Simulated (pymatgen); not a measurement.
# Site occupancy in a powder pattern: As for V in NaV₄Cu₃O₁₂

NaV₄Cu₃O₁₂ (space group Im3̄, No. 204), with a = 7.340 Å (computed by DFT). Kinematic patterns for neutrons of 2.0775 Å, with 40 % of the V atoms replaced at random by As. Each pattern is scaled to its strongest line.

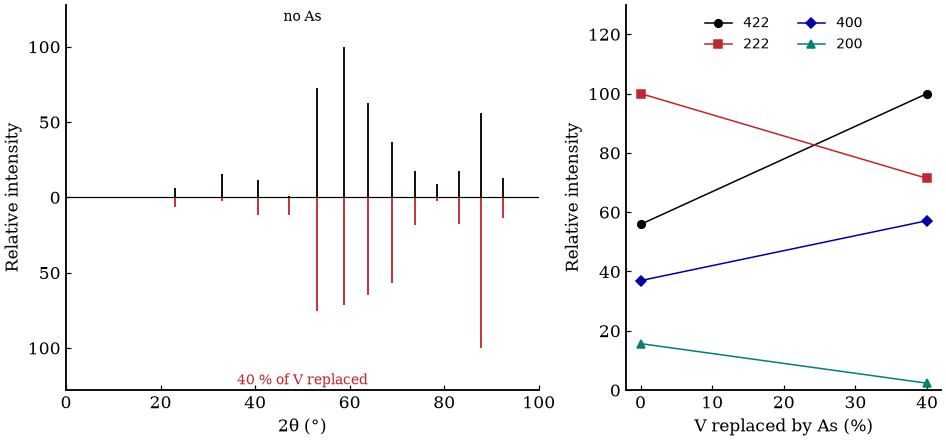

(422) at 87.78° changes most, from 56 % of the strongest line to 100 %. For neutrons V has a scattering length of −0.4 fm and As one of 6.6 fm, so the site's average goes to 2.4 fm. The cell was kept fixed, so the lines stay where they are; in a real solid solution the lattice constants would change too and shift them. The structure is taken as given: this run doesn't tell whether it is the form that the compound takes at room conditions.

Measured cost of the runs behind these results (pymatgen, neutron powder pattern, NaV4Cu3O12): 2 runs, 3.4 to 3.7 s each, on 1 thread of Arm Neoverse N1, shared host.
